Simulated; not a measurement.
# Neighbours in ThRu₂, shell by shell

ThRu₂ (space group Fd3̄m, No. 227), a = 7.607 Å. This is the relaxed structure, by r²SCAN with rVV10 dispersion.

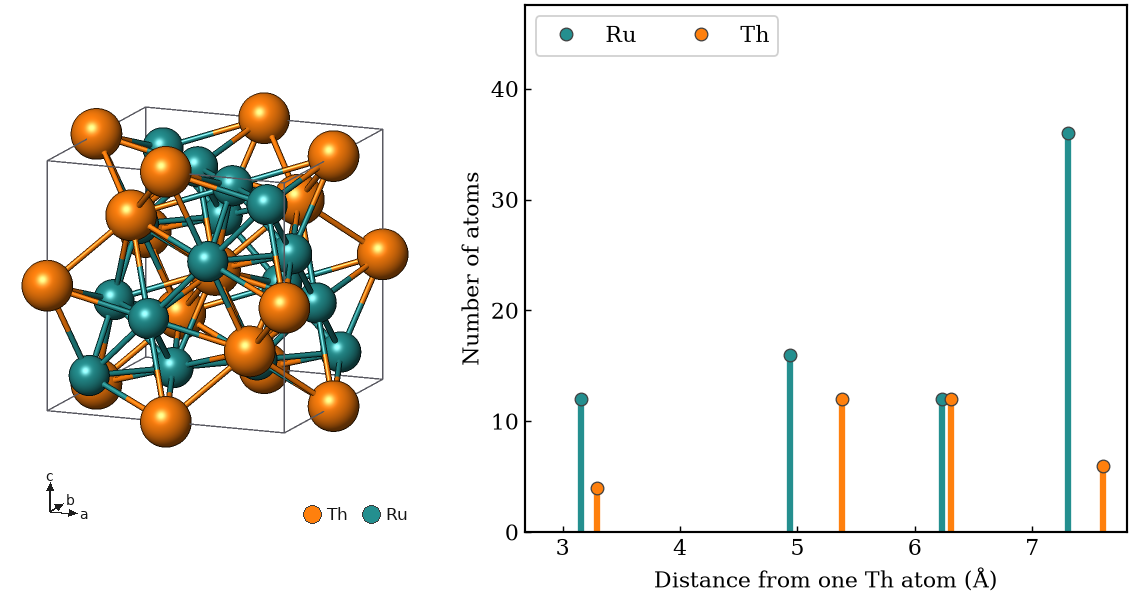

Counting outward from one Th, the atoms come in shells: 12 Ru at 3.15 Å, 4 Th at 3.29 Å, 16 Ru at 4.94 Å and 12 Th at 5.38 Å. These are the distances at which a pair distribution function of the crystal peaks. The nearest other Th atoms lie 3.29 Å away, 1.04 times as far as the first shell.

| distance (Å) | element | atoms |
| --- | --- | --- |
| 3.154 | Ru | 12 |
| 3.294 | Th | 4 |
| 4.941 | Ru | 16 |
| 5.379 | Th | 12 |
| 6.235 | Ru | 12 |
| 6.307 | Th | 12 |
| 7.304 | Ru | 36 |
| 7.607 | Th | 6 |

The run (cell relaxation, r2SCAN+rVV10, ThRu2, 6 atoms, k-mesh 8×8×8, cutoff 500 eV) took 43 s on 8 threads of Arm Neoverse N1, shared host.
